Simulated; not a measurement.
## CsBr: converging an optical spectrum

Numerical settings are varied one series at a time, to find where the response of CsBr stops changing and what that costs.

Calculated with an electronic-structure code; DFT, PBE, plane-wave PAW, default files, scalar-relativistic, independent-particle optical response without local fields.

The database entry behind the starting cell differs from later determinations by our own check (0.1 to 0.3 % short, probably kX units), so it need not match the best structure at ambient conditions.

## Step 1: The starting structure

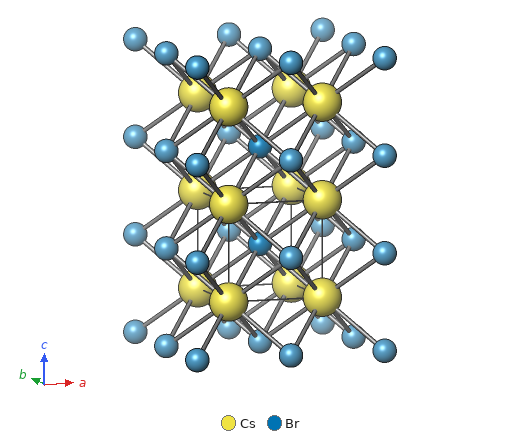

Start, viewed slightly off an axis; caesium yellow, bromine blue. 1×1×2 cells are drawn. Some periodic images of atoms are drawn too.

## Step 2: Ground state and bands

First the ground state: is it a metal or has it a gap?

The input, input.yaml:

```yaml
crystal:
  lattice:
    - [4.286, 0.0, 0.0]
    - [0.0, 4.286, 0.0]
    - [0.0, 0.0, 4.286]
  atoms:
    - { symbol: Cs, position: [0.0, 0.0, 0.0] }
    - { symbol: Br, position: [0.5, 0.5, 0.5] }
kpoints:
  mp_grid: { grid: [5, 5, 5] }
  band_path:
    path:
      - [[0.0, 0.0, 0.0], [0.0, 0.5, 0.0], [0.5, 0.5, 0.0], [0.0, 0.0, 0.0], [0.5, 0.5, 0.5], [0.0, 0.5, 0.0]]
      - [[0.5, 0.5, 0.0], [0.5, 0.5, 0.5]]
    npoints: 8
scf:
  occupations: { method: fermi_dirac, width: 0.05 }
  n_extra_bands: 6
hamiltonian:
  xc: pbe
  pseudopotentials: { kind: paw }
output:
  forces: true
  stress: true
  populations: true
  write_bands: true
```

Launch:

```
$ dft run input.yaml --threads 4 --pin off --max-ram 8192MiB --backend cpu --events-out ev --progress --plain --runs-dir out
```

The log of the run:

```text
[...]
Crystal: 2 atoms, lattice volume = 78.733 Å³
Basis set: ecut = 420 eV, 1551 PW (Γ), exchange–correlation on 60×60×60 points (8 copies of the dense FFT grid, shifted against one another)
Bands: 14, of which v1, the nominal top of the filled ones, is band 8 counted from 1 (7 counted from 0)
[...]
Space group: Pm-3m (ITA 221), of the structure as read, at distance tolerance 4.3e-5 Å
k-points: 10 of 125
[...]
preconditioner: auto → Resta (q_TF=auto, 2.092 Å⁻¹)  ε∞=2.6  [insulator: Δε(μ)=4.534 eV  Ē_g=12.416 eV  σ=0.050 eV  W_gap=1.00  n_scr=18 (ndim 8)  ℏωp=15.7 eV  f_vac=0.000  D(μ)=0.00/eV (n_scr^D=0)  ε∞_Penn≈2.6]
[...]
SCF 1 converged in 6 iterations: F = -8457.464755 eV  dr2 = 4.12e-11
[...]
SCF converged after 6 iterations
Free energy (F): -8457.464755 eV
[...]
Fermi energy:    5.430908 eV
[...]
```

It took 1.1 s on 4 threads of Arm Neoverse N1, shared host; peak memory 0.43 GiB.

There is a gap, 4.53 eV on the path, so no carriers' term is needed. The cell is left with a pressure of 1.1 GPa, as it stands unrelaxed at this level.

## Step 3: Spectrum

With the density converged, the vertical transitions are summed over the zone.

input.yaml, the sections that differ from step 2:

```yaml
kpoints:
  mp_grid: { grid: [5, 5, 5] }
scf:
  occupations: { method: fixed }
output:
  optics:
    e_range: [0, 15]
    de: 0.05
    sigma: 0.15
    nscf_kmesh: { grid: [8, 8, 8] }
    bands: { spectra_wanted_up_to: 15 }
# crystal, hamiltonian: as in step 2
```

The log of the run:

```text
[...]
Crystal: 2 atoms, lattice volume = 78.733 Å³
Basis set: ecut = 420 eV, 1551 PW (Γ)
Bands: 12, of which v1, the nominal top of the filled ones, is band 8 counted from 1 (7 counted from 0)
[...]
k-points: 10 of 125
[...]
SCF 1 converged in 7 iterations: F = -8457.464774 eV  dr2 = 1.70e-12
[...]
SCF converged after 7 iterations
Free energy (F): -8457.464774 eV
[...]
Fermi energy:    3.098341 eV
[...]
(head of the table of spectra)
# eps_inf(xx yy zz) = 3.361314 3.361314 3.361314
# eps_inf_bands = all
# eps_inf_summed_bands(xx yy zz) = 3.337820 3.337820 3.337820
# eps_inf_completed(xx yy zz) = 3.361314 3.361314 3.361314
# k_sum = mesh_cells
# eps2_relative_error = 0.0009
# eps_inf_relative_error = 0.0043
# f_sum_n_eff(xx yy zz) = 15.144969 15.144969 15.144969 of n_electrons = 16.000000
# f_sum_n_eff_momentum_only(xx yy zz) = 14.434054 14.434054 14.434054
# n_bands = 33
# n_bands_set_by = photon_energy
# valid_up_to_ev = 19.436549
# evaluated_top_ev = 44.400000
# all_electron_strengths = true
# band_completion = completed
# lanczos_steps = 6
# wanted_up_to_ev = 15.000000
# change_inside_cells = 0.0001 (estimated)
```

The job ended after 11 s (4 threads; peak memory 0.78 GiB; 41 s of CPU time).

The Im ε, any direction has structure finer than the step of the table below, so its rows give means over 1 eV, whole bins alone (the curve runs from 0 to 15 eV). Peaks (eV: height): 6.4: 5.72, 8.4: 5.87, 12.2: 5.01.

Table of Im ε, any direction by photon energy; means over each step:

```tsv
photon energy (eV)	Im ε, any direction
3	0
4	0.00487
5	0.643
6	3.70
7	4.27
8	4.23
9	2.55
10	1.10
11	1.19
12	3.86
13	3.53
14	2.93
```

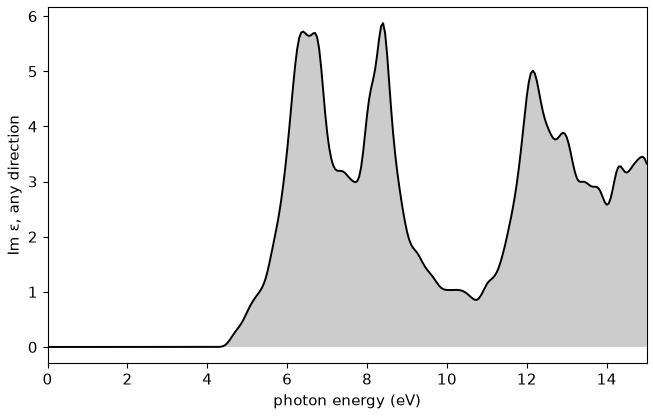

Im ε, any direction against photon energy.

## Step 4: K-mesh of the sum at mesh points

A plain sum over mesh points converges slowly, because sharp features of the joint density of states are sampled at few places.

Edit input.yaml of step 3 so:

```diff
@@ -20,3 +20,4 @@
     sigma: 0.15
-    nscf_kmesh: { grid: [8, 8, 8] }
+    nscf_kmesh: { grid: [3, 3, 3] }
+    kdotp_interpolation: "off"
     bands: { spectra_wanted_up_to: 15 }
```

The other runs of the series differ from it in this setting alone.

```tsv
k-mesh of the sum at mesh points	electronic dielectric constant ε∞, mean over x, y and z (by symmetry where fewer were run)	against the last (%)	curve against the last (%)	time	memory (GiB)
3×3×3	3.453	+2.73	53.9	2 s	0.44
4×4×4	3.382	+0.60	33.8	2.5 s	0.44
6×6×6	3.363	+0.03	18.2	3.2 s	0.46
8×8×8	3.361	+0.00	11.7	4.5 s	0.49
10×10×10	3.361	+0.00	6.6	6.2 s	0.54
14×14×14	3.361	+0.00	0.0	12 s	0.66
```

The curve's departure is the area between Im ε of a run and of the last, over the area under the last, as far as both reach. Times are for 4 threads of Arm Neoverse N1, shared host.

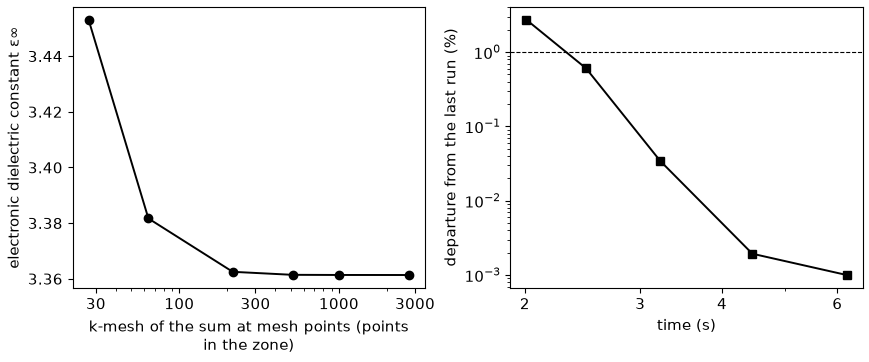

The result against the k-mesh of the sum at mesh points, and its departure from the last run against time; the dashed line marks 1 %.

The Im ε has structure finer than the step of the table below, so its rows give means over 1 eV, whole bins alone (the curve runs from 0 to 15 eV). Peaks (eV: height): 3×3×3 6.2: 14.4, 7.4: 6.39, 8.1: 5.33, 8.5: 4.21, 9.1: 11.4, 11.9: 7.51, 14.4: 6.43; 8×8×8 6.7: 6.33, 7.7: 4.05, 8.3: 5.29, 12.1: 5.06, 12.5: 4.87, 13.6: 3.99, 14.7: 3.99; 14×14×14 6.3: 6.18, 8.4: 5.75, 12.2: 5.02.

The runs together. Im ε against photon energy; means over each step:

```tsv
photon energy (eV)	3×3×3	8×8×8	14×14×14
3	0	0	0
4	0.318	0.0168	0.00502
5	0.794	0.659	0.636
6	5.04	3.73	3.73
7	3.02	4.13	4.28
8	3.27	4.23	4.20
9	4.12	2.61	2.56
10	0.783	1.13	1.10
11	1.21	1.09	1.19
12	3.51	3.97	3.85
13	3.19	3.42	3.55
14	3.04	2.96	2.91
```

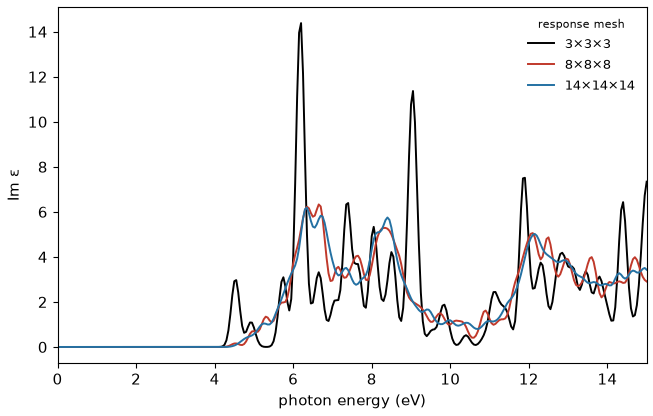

Im ε against photon energy.

From 4×4×4 on, the result stays within 1 % of the last run, at 21 % of its time. The curve still moves by 7 % between the last two runs.

## Step 5: K-mesh with k·p interpolation

Interpolation inside the mesh's cells should converge on much coarser meshes.

Edit input.yaml of step 4 so:

```diff
@@ -20,4 +20,3 @@
     sigma: 0.15
-    nscf_kmesh: { grid: [3, 3, 3] }
-    kdotp_interpolation: "off"
+    nscf_kmesh: { grid: [4, 4, 4] }
     bands: { spectra_wanted_up_to: 15 }
```

The other runs of the series differ from it in this setting alone.

```tsv
k-mesh with k·p interpolation	electronic dielectric constant ε∞, mean over x, y and z (by symmetry where fewer were run)	against the last (%)	main peak (eV)	curve against the last (%)	time	memory (GiB)
4×4×4	3.363	+0.05	8.39	0.1	5.4 s	0.62
6×6×6	3.362	+0.01	8.39	0.0	8.4 s	0.65
8×8×8	3.361	-0.00	8.39	0.0	11 s	0.78
12×12×12	3.361	+0.00	8.39	0.0	21 s	1.1
```

Times are for 4 threads of Arm Neoverse N1, shared host.

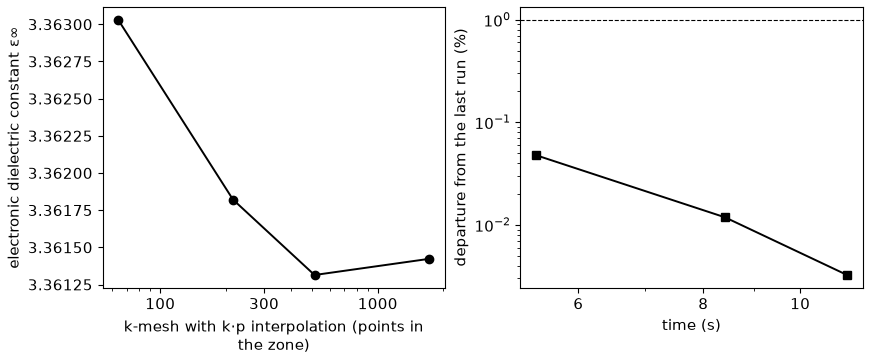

The result against the k-mesh with k·p interpolation, and its departure from the last run against time; the dashed line marks 1 %.

The Im ε has structure finer than the step of the table below, so its rows give means over 1 eV, whole bins alone (the curve runs from 0 to 15 eV). Peaks (eV: height): 4×4×4 6.4: 5.72, 8.4: 5.87, 12.2: 5.01; 8×8×8 6.4: 5.72, 8.4: 5.87, 12.2: 5.01; 12×12×12 6.4: 5.72, 8.4: 5.87, 12.2: 5.01.

The runs together. The Im ε by photon energy; means over each step:

```tsv
photon energy (eV)	4×4×4	8×8×8	12×12×12
3	0	0	0
4	0.00483	0.00487	0.00483
5	0.644	0.643	0.643
6	3.70	3.70	3.70
7	4.27	4.27	4.27
8	4.23	4.23	4.23
9	2.55	2.55	2.55
10	1.10	1.10	1.10
11	1.19	1.19	1.19
12	3.87	3.86	3.86
13	3.53	3.53	3.53
14	2.93	2.93	2.93
```

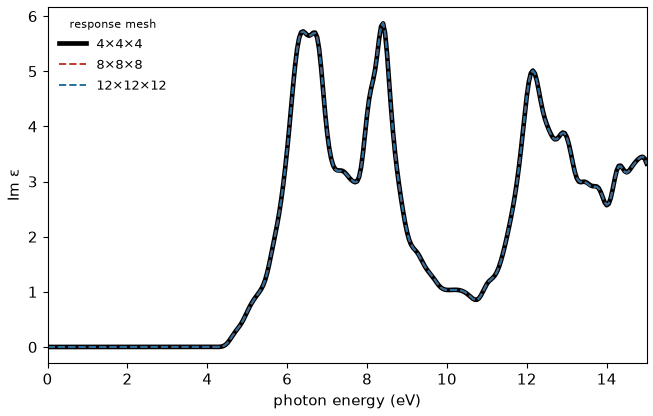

Im ε against photon energy.

Even the cheapest run, 4×4×4, lies within 1 % of the last. The whole curve is within 5 % from 4×4×4 on.

## Step 6: Number of bands

Each empty band adds transitions at higher energy and a little to the static response.

Edit input.yaml of step 5 so:

```diff
@@ -20,3 +20,3 @@
     sigma: 0.15
-    nscf_kmesh: { grid: [4, 4, 4] }
-    bands: { spectra_wanted_up_to: 15 }
+    nscf_kmesh: { grid: [8, 8, 8] }
+    bands: { spectra_wanted_up_to: 6 }
```

The other runs of the series differ from it in this setting alone.

```tsv
number of bands	ε∞ from the summed bands alone	against the last (%)	time	memory (GiB)
17 bands	3.165	-5.80	7.7 s	0.6
24 bands	3.276	-2.51	9.6 s	0.68
33 bands	3.338	-0.66	11 s	0.78
56 bands	3.358	-0.07	16 s	0.9
82 bands	3.36	+0.00	21 s	1
```

Times are for 4 threads of Arm Neoverse N1, shared host.

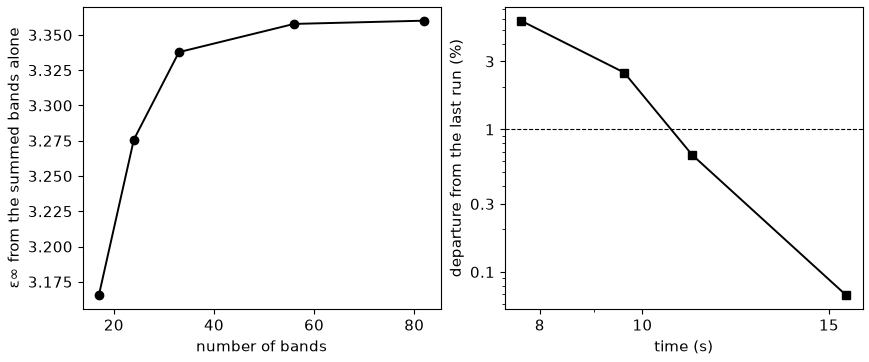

The result against the number of bands, and its departure from the last run against time; the dashed line marks 1 %.

The runs together. The Im ε, 17 bands = 33 bands = 82 bands by photon energy; read off at these points:

```tsv
photon energy (eV)	Im ε, 17 bands = 33 bands = 82 bands
4.00	0
4.50	0.0705
5.00	0.638
5.50	1.35
6.00	3.58
6.40	5.72
6.50	5.66
```

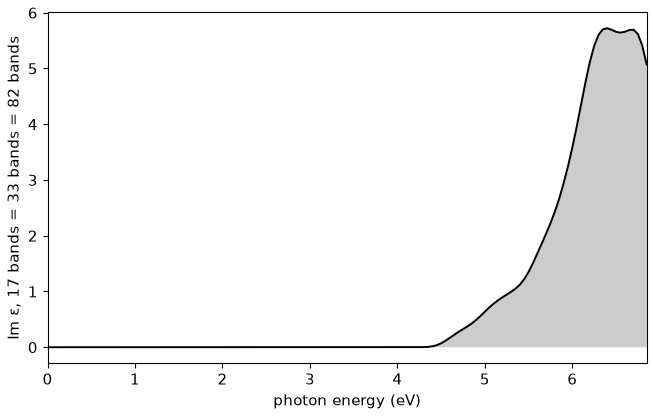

Im ε, 17 bands = 33 bands = 82 bands against photon energy.

From 33 bands on, the result stays within 1 % of the last run, at 53 % of its time. With the program's estimate for the higher bands added, the runs give 3.361 to 3.363, so the estimate removes most of this error.

## Step 7: Basis size

The basis has to describe filled and empty states alike.

Edit input.yaml of step 6 so:

```diff
@@ -15,2 +15,4 @@
   pseudopotentials: { kind: paw }
+basis:
+  ecutwfc: 230.0
 output:
@@ -21,2 +23,2 @@
     nscf_kmesh: { grid: [8, 8, 8] }
-    bands: { spectra_wanted_up_to: 6 }
+    bands: { spectra_wanted_up_to: 15 }
```

The other runs of the series differ from it in this setting alone.

```tsv
basis size	electronic dielectric constant ε∞, mean over x, y and z (by symmetry where fewer were run)	against the last (%)	main peak (eV)	curve against the last (%)	time	memory (GiB)
230 eV	3.347	-0.42	8.41	2.7	6.3 s	0.71
290 eV	3.359	-0.07	8.39	0.4	7.5 s	0.72
360 eV	3.361	-0.00	8.39	0.0	9.6 s	0.75
420 eV	3.361	-0.00	8.39	0.0	11 s	0.78
520 eV	3.361	-0.00	8.39	0.0	14 s	0.81
670 eV	3.361	+0.00	8.39	0.0	18 s	0.91
```

Times are for 4 threads of Arm Neoverse N1, shared host.

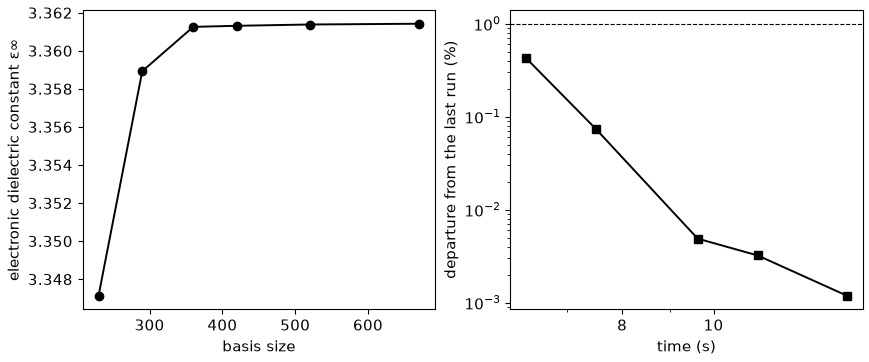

The result against the basis size, and its departure from the last run against time; the dashed line marks 1 %.

Even the cheapest run, 230 eV, lies within 1 % of the last. The whole curve is within 5 % from 230 eV on.

## Step 8: K-mesh of the static perturbation run

This series holds local fields and the functional's kernel, unlike the sums above. Perturbation theory needs no empty bands, but the field response converges with the mesh more slowly than the energy.

input.yaml, the sections that differ from step 7:

```yaml
kpoints:
  mp_grid: { grid: [3, 3, 3] }
dielectric:
  field_mesh: kpoints
# crystal, scf, hamiltonian: as in step 7
# basis: removed
# output: removed
```

The other runs of the series differ from it in this setting alone.

```tsv
k-mesh of the static perturbation run	electronic dielectric constant ε∞, mean over x, y and z (by symmetry where fewer were run)	against the last (%)	time	memory (GiB)
3×3×3	3.036	-1.16	1.3 s	0.46
4×4×4	3.063	-0.30	2.3 s	0.48
5×5×5	3.07	-0.08	2.5 s	0.5
7×7×7	3.072	+0.00	4.8 s	0.56
```

Times are for 4 threads of Arm Neoverse N1, shared host.

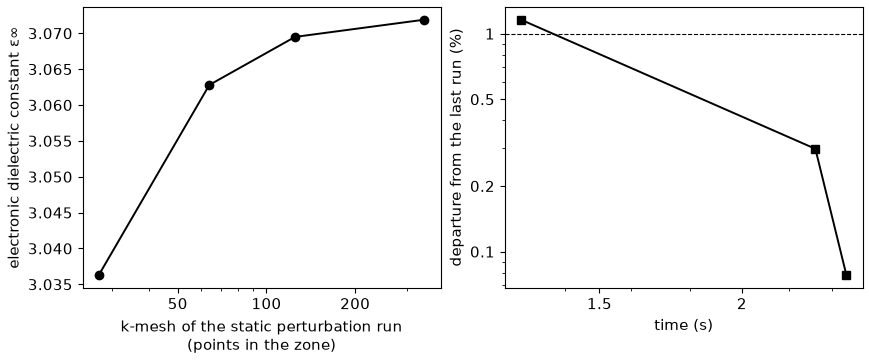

The result against the k-mesh of the static perturbation run, and its departure from the last run against time; the dashed line marks 1 %.

From 4×4×4 on, the result stays within 1 % of the last run, at 49 % of its time.

## Step 9: What came out

```yaml
k_mesh_of_the_sum_at_mesh_points: 4×4×4 (3.382, 2.5 s)
k_mesh_with_k_p_interpolation: 4×4×4 (3.363, 5.4 s)
number_of_bands: 33 bands (3.338, 11 s)
basis_size: 230 eV (3.347, 6.3 s)
k_mesh_of_the_static_perturbation_run: 4×4×4 (3.063, 2.3 s)
```

**Reading.** Settings that hold the static response within 1 %: number of bands (summed bands alone): 33 bands; k-mesh of the sum at mesh points: 4×4×4; k-mesh of the static perturbation run: 4×4×4; basis size: 230 eV; k-mesh with k·p interpolation: 4×4×4. The static response is most sensitive to the number of bands (summed bands alone), where the cheapest run is off by 5.8 %. For the whole curve within 5 %: k-mesh with k·p interpolation: 4×4×4; basis size: 230 eV. Converging each setting alone doesn't prove that they hold together. Convergence concerns the numerics only. In the base spectrum excitons and phonon-assisted transitions are missing, and so are local fields; PBE gaps are as a rule too small, which pulls the onset down and ε∞ up. In the base run ε includes the program's bounded estimate of what the bands above those summed add. Spin-orbit coupling is left out although heavy atoms are present.

[Logs are printed without paths, hosts, clocks, repeated set-up lines and the standing remarks that a program may print on its own settings, such as how far it seeks lower states.]

[Hosts, paths, dates, database ids (printed as entryN), source tags and the programs' standing remarks are cut or masked in the printed files.]
